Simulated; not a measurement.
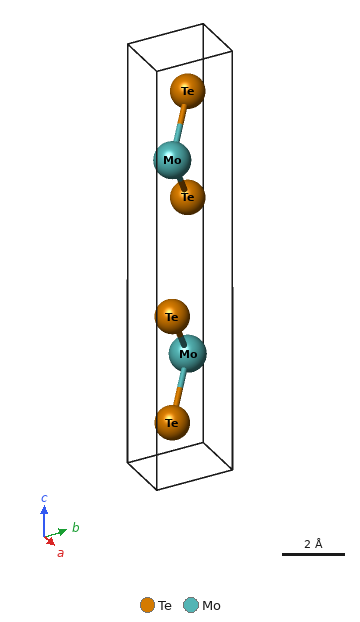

Fig. 1: The input geometry (ball-and-stick view of the cell of the calculation, seen slightly off an axis).

# MoTe$_{2}$: phonon calculation

MoTe$_{2}$ (6 atoms in the cell), computed with DFT, PBEsol, PAW with the program's default frozen-core files, scalar-relativistic; harmonic phonons by finite displacements, no spin polarisation.

The structure derives from an entry of the Crystallography Open Database. It belongs to a series of runs on one base structure; here: volume scaled by 1.030, PAW files.

Input:
```yaml
crystal:
  lattice:
    - [3.5287939991, 0.0, 0.0]
    - [-1.76439699955, 3.05602524794, 0.0]
    - [0.0, 0.0, 14.14814617774]
  atoms:
    - { symbol: Te, position: [0.333333333333, 0.666666666667, 0.623208075605] }
    - { symbol: Te, position: [0.666666666667, 0.333333333333, 0.123208075605] }
    - { symbol: Te, position: [0.333333333333, 0.666666666667, 0.876791924395] }
    - { symbol: Te, position: [0.666666666667, 0.333333333333, 0.376791924395] }
    - { symbol: Mo, position: [0.333333333333, 0.666666666667, 0.25] }
    - { symbol: Mo, position: [0.666666666667, 0.333333333333, 0.75] }
kpoints:
  mp_grid: { grid: [6, 6, 2] }
scf:
  occupations: { method: fixed }
hamiltonian:
  xc: pbesol
  pseudopotentials: { kind: paw }
phonons:
  supercell: [1, 1, 1]
```

Hardware: 2 threads of Arm Neoverse V1, 24 GiB of memory available, shared host.

Launched with:
```bash
dft run input.yaml --threads 2 --pin off --max-ram 6144MiB --backend cpu --events-out ev --progress --plain --runs-dir out
```

The program's output:
```
Engine: dft, aarch64-unknown-linux-gnu
Pseudopotentials: kind: paw
Pseudopotential: Te, paw, valence charge 16, recommended cutoff 420 eV (normal), Te.paw
Pseudopotential: Mo, paw, valence charge 14, recommended cutoff 420 eV (normal), Mo.paw
Functional definition: PBEsol
  exchange = pbesol_x
  correlation = pbesol_c
Crystal: 6 atoms, lattice volume = 152.575 Å³
Basis set: ecut = 420 eV, 2969 PW (Γ), exchange–correlation on 48×48×192 points (8 copies of the dense FFT grid, shifted against one another)
Bands: 56, of which v1, the nominal top of the filled ones, is band 46 counted from 1 (45 counted from 0)
Symmetry: 24 space group operations
k-points: 14 of 72
Non-local potential: Te, projectors of the file, l = 0: 2, l = 1: 2, l = 2: 2, l = 3: 2
Non-local potential: Mo, projectors of the file, l = 0: 3, l = 1: 2, l = 2: 2, l = 3: 1
PAW form: soft (Blöchl's): semilocal exchange-correlation on the pseudo side does not see the compensation charge
PAW frozen core: Te, regenerated for the run's functional, and the local potential with it (the file was generated under x = pbe(κ = 0.804, μ = 0.2195149727645171), c = pbe(β = 0.06672455060314922))
PAW frozen core: Mo, regenerated for the run's functional, and the local potential with it (the file was generated under x = pbe(κ = 0.804, μ = 0.2195149727645171), c = pbe(β = 0.06672455060314922))
PAW one-centre angular grid: Te, 590 points (default); XC on 64 Gauss nodes
PAW one-centre angular grid: Mo, 590 points (default); XC on 64 Gauss nodes
Initial density: superposition of atomic densities (neutral atoms: chi_scale 0, normalization atom), corrected by the library's trained network
Initial wavefunctions: pseudopotential atomic-orbital guess
Functional: x = pbesol(κ = 0.804, μ = 0.12345679012345678), c = pbesol(β = 0.046)
SCF iter   1: F=—  HF=-37402.695000 eV  |F-HF|=—  |Δ(HF+E_count)|=         —  Δρ=5.31e-3  dr2=3.16e-2  ethr=1.77e-3  ⟨swp⟩=5.0  Hψ=2459  notcnv=0  defer=92
preconditioner: auto → Resta (q_TF=auto, 2.508 Å⁻¹)  ε∞=6.8  [insulator: Δε(μ)=0.858 eV  Ē_g=7.468 eV  n_scr=52 (ndim 8)  ℏωp=18.0 eV  f_vac=0.024  ε∞_Penn≈6.8]
SCF iter   2: F=—  HF=-37402.696386 eV  |F-HF|=—  |Δ(HF+E_count)|=   1.39e-3  Δρ=2.82e-3  dr2=9.88e-3  ethr=3.44e-5  ⟨swp⟩=2.6  Hψ=1192  notcnv=0  defer=110
SCF iter   3: F=—  HF=-37402.697194 eV  |F-HF|=—  |Δ(HF+E_count)|=   8.07e-4  Δρ=1.64e-3  dr2=2.25e-3  ethr=1.07e-5  ⟨swp⟩=2.1  Hψ=893  notcnv=0  defer=110
SCF iter   4: F=—  HF=-37402.697988 eV  |F-HF|=—  |Δ(HF+E_count)|=   7.95e-4  Δρ=3.72e-4  dr2=1.40e-4  ethr=2.44e-6  ⟨swp⟩=2.0  Hψ=955  notcnv=0  defer=110
SCF iter   5: F=—  HF=-37402.698110 eV  |F-HF|=—  |Δ(HF+E_count)|=   1.22e-4  Δρ=7.65e-5  dr2=1.79e-5  ethr=1.52e-7  ⟨swp⟩=2.0  Hψ=977  notcnv=0  defer=68
SCF iter   6: F=—  HF=-37402.698135 eV  |F-HF|=—  |Δ(HF+E_count)|=   2.48e-5  Δρ=2.01e-5  dr2=9.23e-7  ethr=1.94e-8  ⟨swp⟩=2.0  Hψ=971  notcnv=0  defer=52
SCF iter   7: F=—  HF=-37402.698129 eV  |F-HF|=—  |Δ(HF+E_count)|=   5.89e-6  Δρ=5.37e-6  dr2=4.96e-8  ethr=1.00e-9  ⟨swp⟩=2.0  Hψ=996  notcnv=0  defer=44
SCF iter   8: F=—  HF=-37402.698129 eV  |F-HF|=—  |Δ(HF+E_count)|=   1.24e-8  Δρ=1.53e-6  dr2=3.94e-9  ethr=5.39e-11  ⟨swp⟩=2.0  Hψ=1302  notcnv=0  defer=45
SCF iter   9: F=—  HF=-37402.698129 eV  |F-HF|=—  |Δ(HF+E_count)|=  5.97e-10  Δρ=2.80e-7  dr2=1.23e-10  ethr=4.28e-12  ⟨swp⟩=2.1  Hψ=1196  notcnv=0  defer=45
SCF iter  10: F=-37402.698129 eV  HF=-37402.698129 eV  |F-HF|=7.28e-12  |Δ(HF+E_count)|=  5.09e-11  Δρ=5.46e-8  dr2=4.00e-12  ethr=1.00e-12  ⟨swp⟩=12.7  Hψ=3549  notcnv=0
SCF 1 converged in 10 iterations: F = -37402.698129 eV  dr2 = 4.00e-12
  greatest PAW one-centre occupation: 0.999 electrons in one spin orbital (limit 2), on the Mo atom at site 5 (counted from 0), in its partial waves of l = 0
Symmetry: 1 space group operations
k-points: 40 of 72 (time reversal used)
Initial density: handed on by an earlier stage of this run
Initial wavefunctions: those handed on with the density
iter 1 solved again at ethr=6.69e-8 eV; its pass at ethr=3.10e-3 eV (dr2=6.16e-5 eV) is discarded
SCF iter   1: F=—  HF=-37402.698065 eV  |F-HF|=—  |Δ(HF+E_count)|=         —  Δρ=1.09e-4  dr2=1.92e-5  ethr=6.69e-8  ⟨swp⟩=3.0  Hψ=7635  notcnv=0  defer=305
preconditioner: auto → Resta (q_TF=auto, 2.508 Å⁻¹)  ε∞=6.9  [insulator: Δε(μ)=0.863 eV  Ē_g=7.454 eV  n_scr=52 (ndim 8)  ℏωp=18.0 eV  f_vac=0.022  ε∞_Penn≈6.9]
SCF iter   2: F=—  HF=-37402.698076 eV  |F-HF|=—  |Δ(HF+E_count)|=   1.04e-5  Δρ=6.19e-5  dr2=4.09e-6  ethr=2.09e-8  ⟨swp⟩=1.8  Hψ=2245  notcnv=0  defer=167
SCF iter   3: F=—  HF=-37402.698078 eV  |F-HF|=—  |Δ(HF+E_count)|=   1.85e-6  Δρ=1.81e-5  dr2=1.12e-6  ethr=4.45e-9  ⟨swp⟩=2.0  Hψ=3054  notcnv=0  defer=110
SCF iter   4: F=—  HF=-37402.698078 eV  |F-HF|=—  |Δ(HF+E_count)|=   9.17e-8  Δρ=3.88e-6  dr2=3.57e-8  ethr=1.22e-9  ⟨swp⟩=2.0  Hψ=2368  notcnv=0  defer=110
SCF iter   5: F=—  HF=-37402.698078 eV  |F-HF|=—  |Δ(HF+E_count)|=   2.90e-9  Δρ=2.72e-6  dr2=3.35e-8  ethr=3.88e-11  ⟨swp⟩=2.0  Hψ=3053  notcnv=0  defer=110
SCF iter   6: F=—  HF=-37402.698078 eV  |F-HF|=—  |Δ(HF+E_count)|=   3.16e-9  Δρ=8.41e-7  dr2=1.81e-9  ethr=3.64e-11  ⟨swp⟩=2.0  Hψ=2385  notcnv=0  defer=110
SCF iter   7: F=—  HF=-37402.698078 eV  |F-HF|=—  |Δ(HF+E_count)|=  1.46e-10  Δρ=2.74e-7  dr2=2.01e-10  ethr=1.96e-12  ⟨swp⟩=2.0  Hψ=2473  notcnv=0  defer=110
SCF iter   8: F=—  HF=-37402.698078 eV  |F-HF|=—  |Δ(HF+E_count)|=  8.73e-11  Δρ=2.13e-7  dr2=1.95e-10  ethr=1.00e-12  ⟨swp⟩=1.9  Hψ=2212  notcnv=0  defer=110
SCF iter   9: F=—  HF=-37402.698078 eV  |F-HF|=—  |Δ(HF+E_count)|=  1.46e-11  Δρ=6.65e-8  dr2=9.97e-12  ethr=1.00e-12  ⟨swp⟩=1.2  Hψ=2147  notcnv=0  defer=110
SCF iter  10: F=-37402.698078 eV  HF=-37402.698078 eV  |F-HF|=1.46e-11  |Δ(HF+E_count)|=    0.00e0  Δρ=2.18e-8  dr2=9.75e-13  ethr=1.00e-12  ⟨swp⟩=5.5  Hψ=8076  notcnv=0
SCF 2 converged in 10 iterations: F = -37402.698078 eV  dr2 = 9.75e-13
  greatest PAW one-centre occupation: 0.999 electrons in one spin orbital (limit 2), on the Mo atom at site 4 (counted from 0), in its partial waves of l = 0
Symmetry: 2 space group operations
k-points: 26 of 72 (time reversal used)
iter 1 solved again at ethr=8.72e-9 eV; its pass at ethr=3.10e-3 eV (dr2=8.03e-6 eV) is discarded
SCF iter   1: F=—  HF=-37402.698091 eV  |F-HF|=—  |Δ(HF+E_count)|=         —  Δρ=6.33e-5  dr2=7.19e-6  ethr=8.72e-9  ⟨swp⟩=3.0  Hψ=6307  notcnv=0  defer=147
preconditioner: auto → Resta (q_TF=auto, 2.508 Å⁻¹)  ε∞=6.9  [insulator: Δε(μ)=0.864 eV  Ē_g=7.455 eV  n_scr=52 (ndim 8)  ℏωp=18.0 eV  f_vac=0.022  ε∞_Penn≈6.9]
SCF iter   2: F=—  HF=-37402.698102 eV  |F-HF|=—  |Δ(HF+E_count)|=   1.12e-5  Δρ=3.44e-5  dr2=2.18e-6  ethr=7.81e-9  ⟨swp⟩=2.0  Hψ=1641  notcnv=0  defer=148
SCF iter   3: F=—  HF=-37402.698102 eV  |F-HF|=—  |Δ(HF+E_count)|=   2.06e-7  Δρ=2.00e-5  dr2=6.08e-7  ethr=2.37e-9  ⟨swp⟩=2.0  Hψ=1602  notcnv=0  defer=145
SCF iter   4: F=—  HF=-37402.698102 eV  |F-HF|=—  |Δ(HF+E_count)|=   8.53e-8  Δρ=3.39e-6  dr2=3.99e-8  ethr=6.61e-10  ⟨swp⟩=2.0  Hψ=1730  notcnv=0  defer=146
SCF iter   5: F=—  HF=-37402.698102 eV  |F-HF|=—  |Δ(HF+E_count)|=   2.11e-9  Δρ=1.72e-6  dr2=8.23e-9  ethr=4.33e-11  ⟨swp⟩=2.0  Hψ=1600  notcnv=0  defer=145
SCF iter   6: F=—  HF=-37402.698102 eV  |F-HF|=—  |Δ(HF+E_count)|=  4.37e-10  Δρ=8.34e-7  dr2=3.22e-9  ethr=8.95e-12  ⟨swp⟩=2.0  Hψ=1659  notcnv=0  defer=145
SCF iter   7: F=—  HF=-37402.698102 eV  |F-HF|=—  |Δ(HF+E_count)|=  2.62e-10  Δρ=2.93e-7  dr2=2.85e-10  ethr=3.50e-12  ⟨swp⟩=2.0  Hψ=1523  notcnv=0  defer=145
SCF iter   8: F=—  HF=-37402.698102 eV  |F-HF|=—  |Δ(HF+E_count)|=    0.00e0  Δρ=9.39e-8  dr2=2.55e-11  ethr=1.00e-12  ⟨swp⟩=1.1  Hψ=1386  notcnv=0  defer=145
SCF iter   9: F=-37402.698102 eV  HF=-37402.698102 eV  |F-HF|=7.28e-12  |Δ(HF+E_count)|=  7.28e-12  Δρ=2.46e-8  dr2=1.34e-12  ethr=1.00e-12  ⟨swp⟩=6.0  Hψ=5970  notcnv=0
SCF 3 converged in 9 iterations: F = -37402.698102 eV  dr2 = 1.34e-12
iter 1 solved again at ethr=1.00e-12 eV; its pass at ethr=3.10e-3 eV (dr2=4.35e-10 eV) is discarded
SCF iter   1: F=—  HF=-37402.698090 eV  |F-HF|=—  |Δ(HF+E_count)|=         —  Δρ=5.56e-7  dr2=2.88e-10  ethr=1.00e-12  ⟨swp⟩=3.0  Hψ=6205  notcnv=0  defer=80
preconditioner: auto → Resta (q_TF=auto, 2.508 Å⁻¹)  ε∞=6.9  [insulator: Δε(μ)=0.864 eV  Ē_g=7.452 eV  n_scr=52 (ndim 8)  ℏωp=18.0 eV  f_vac=0.022  ε∞_Penn≈6.9]
SCF iter   2: F=—  HF=-37402.698102 eV  |F-HF|=—  |Δ(HF+E_count)|=   1.26e-5  Δρ=3.03e-7  dr2=1.31e-10  ethr=1.00e-12  ⟨swp⟩=2.0  Hψ=2579  notcnv=0  defer=80
SCF iter   3: F=—  HF=-37402.698102 eV  |F-HF|=—  |Δ(HF+E_count)|=  7.28e-12  Δρ=1.76e-7  dr2=2.30e-11  ethr=1.00e-12  ⟨swp⟩=1.1  Hψ=1385  notcnv=0  defer=80
SCF iter   4: F=—  HF=-37402.698102 eV  |F-HF|=—  |Δ(HF+E_count)|=  7.28e-12  Δρ=7.48e-8  dr2=6.42e-12  ethr=1.00e-12  ⟨swp⟩=1.0  Hψ=1383  notcnv=0  defer=80
SCF iter   5: F=-37402.698102 eV  HF=-37402.698102 eV  |F-HF|=7.28e-12  |Δ(HF+E_count)|=  7.28e-12  Δρ=3.08e-8  dr2=9.21e-13  ethr=1.00e-12  ⟨swp⟩=5.1  Hψ=4905  notcnv=0
SCF 4 converged in 5 iterations: F = -37402.698102 eV  dr2 = 9.21e-13
SCF converged after 10 iterations
Free energy (F): -37402.698129 eV
Harris-Foulkes:  -37402.698129 eV  (|F-HF|=7.28e-12)
Internal energy: -37402.698129 eV  (E = F + TS)
E sigma→0 (E₀):  -37402.698129 eV
Fermi energy:    11.987797 eV
--- Per-component energies (eV) ---
  E_band       = -1182.179273
  E_kinetic    = 1609.949817
  E_local      = -7698.173616  (includes V_loc(G=0)·N_el)
  E_nonlocal   = -939.269770
  E_hartree    = 4267.701686
  E_xc         = -859.998830
  E_vxc        = -875.948316  (∫ρ·V_xc dr)
  E_paw        = -24628.611314  (= ΣΔE_a)
  E_vpaw       = -1814.140223  (= ΣTr[D̂ρ^β])
  E_aug_tail   = -0.000588  (compensation charges beyond the density's cutoff)
  E_ewald      = -9156.213373
  E_core_change = 1.917859  (= ΣΔE_core)
  E_smearing   = -0.000000  (= −TS)
  E_closure    = 0.000000  (closes the sum)
  Σ components = -37402.698129   (vs F -37402.698129, Δ=0.00e0)
--- Forces (eV/Å), atoms counted from 1 ---
  atom   1  Te     0.00000000     0.00000000    -0.00004227
  atom   2  Te    -0.00000000    -0.00000000    -0.00004227
  atom   3  Te    -0.00000000     0.00000000     0.00004227
  atom   4  Te    -0.00000000    -0.00000000     0.00004227
  atom   5  Mo    -0.00000000     0.00000000     0.00000000
  atom   6  Mo     0.00000000    -0.00000000     0.00000000
  max |Σ_I F_I| component: 1.04e-17 eV/Å
--- Band table (eV; the first three rows and the last of 14) ---
  k-point 0: bands = ["-48.7257", "-48.7257", "-24.6056", "-24.6056", "-24.6053", "-24.6053", "-24.5929", "-24.5929", "-24.5927", "-24.5927", "-24.5406", "-24.5406", "-24.5396", "-24.5396", "-24.5295", "-24.5295", "-24.5285", "-24.5285", "-24.5193", "-24.5181", "-24.5096", "-24.5084", "-22.9140", "-22.9140", "-22.7648", "-22.7648", "-22.7648", "-22.7648", "-0.9921", "-0.7276", "-0.1000", "0.3224", "6.1934", "7.3565", "9.0076", "10.1445", "10.1445", "10.1571", "10.1571", "10.9368", "10.9368", "10.9656", "10.9656", "10.9934", "11.5892", "11.9878", "14.9096", "14.9096", "15.0175", "15.0175", "15.1547", "15.1547", "15.3664", "15.3664", "17.5326", "18.0644"]
  k-point 1: bands = ["-48.7257", "-48.7257", "-24.6055", "-24.6055", "-24.6055", "-24.6055", "-24.5928", "-24.5928", "-24.5928", "-24.5928", "-24.5401", "-24.5401", "-24.5401", "-24.5401", "-24.5290", "-24.5290", "-24.5290", "-24.5290", "-24.5187", "-24.5187", "-24.5090", "-24.5090", "-22.9140", "-22.9140", "-22.7648", "-22.7648", "-22.7648", "-22.7648", "-0.8854", "-0.8854", "0.1341", "0.1341", "6.6516", "6.6516", "10.0040", "10.0040", "10.1507", "10.1507", "10.1507", "10.1507", "10.9513", "10.9513", "10.9513", "10.9513", "11.8907", "11.8907", "14.9442", "14.9442", "14.9442", "14.9442", "15.2794", "15.2794", "15.2794", "15.2794", "17.8928", "17.8928"]
  k-point 2: bands = ["-48.7234", "-48.7234", "-24.6027", "-24.6024", "-24.5998", "-24.5996", "-24.5977", "-24.5974", "-24.5878", "-24.5876", "-24.5428", "-24.5417", "-24.5416", "-24.5410", "-24.5363", "-24.5354", "-24.5300", "-24.5289", "-24.5168", "-24.5160", "-24.5066", "-24.5057", "-22.8961", "-22.8961", "-22.7999", "-22.7999", "-22.7712", "-22.7711", "-0.6113", "-0.3529", "0.1769", "0.5668", "6.6062", "7.7379", "8.7815", "9.3256", "9.3899", "9.8908", "10.4414", "10.4749", "10.4797", "10.5285", "10.7760", "11.0450", "11.5673", "11.7040", "13.7889", "14.0492", "14.1023", "14.3078", "14.4209", "14.7013", "15.0936", "15.3709", "18.2832", "19.0307"]
  k-point 13: bands = ["-48.7156", "-48.7156", "-24.6110", "-24.6110", "-24.5882", "-24.5882", "-24.5812", "-24.5812", "-24.5807", "-24.5807", "-24.5597", "-24.5597", "-24.5469", "-24.5469", "-24.5346", "-24.5346", "-24.5346", "-24.5346", "-24.5119", "-24.5119", "-24.4966", "-24.4966", "-22.8801", "-22.8801", "-22.8351", "-22.8351", "-22.8347", "-22.8347", "1.4588", "1.4588", "1.6842", "1.6842", "7.2398", "7.2398", "7.3864", "7.3864", "7.9837", "7.9837", "8.4657", "8.4657", "9.2316", "9.2316", "10.0610", "10.0610", "11.7945", "11.7945", "12.9425", "12.9425", "13.6619", "13.6619", "14.3836", "14.3836", "15.6407", "15.6407", "16.9359", "16.9359"]
--- Phonons: 3 displaced members + reference (amplitude 0.0025 Å, Σ member SCF iterations 24) ---
  symmetry images taken by strict's conditions (phonons.symmetry_images: auto; settled by no image being taken that strict refuses)
  ASR residual: 2.112e-4 → 0.000e0 eV/Å²; symmetrization residual: 4.301e-5 eV/Å²
  largest component of a force at the reference: 4.2e-5 eV/Å
  ASR residual per site (eV/Å²): 3.59e-5 3.59e-5 3.59e-5 3.59e-5 2.11e-4 2.11e-4
  Γ frequencies (cm⁻¹): 0.00 0.00 0.00 22.28 22.28 25.75 116.67 116.67 118.06 118.06 171.52 172.80 234.22 234.22 234.35 234.35 284.97 289.76
  density of states and harmonic sums: on the 20×20×5 q-mesh, interpolated from the force constants of a 1×1×1 supercell (no non-analytic term)
  largest difference from the sums on the solved wave vectors: F 2.05e-1 eV, S 4.64e-4 and C_V 2.58e-4 eV/K
  zero-point energy: 0.173127 eV/cell   skipped modes (ω ≤ 0): 3   left out of the sums: 8.33e-5 of the cell's modes: C_V's classical limit lies that fraction below 3 k_B per atom; for a crystal, a wire or a layer, F and S can be off by more, and a phonons.interpolated_qmesh denser along its periods is the remedy for the sampling
```

Key numbers:

- outcome: converged
- space group (tolerance 0.01 Å): P6₃/mmc (194)
- electrons treated: 92
- free energy: −37402.6981 eV
- Fermi energy: 11.988 eV
- gap on the k-point mesh: 0.86 eV
- largest force (length of the vector): under 0.001 eV/Å
- wall time: 33 s (CPU time 66 s)
- peak memory: 0.56 GiB
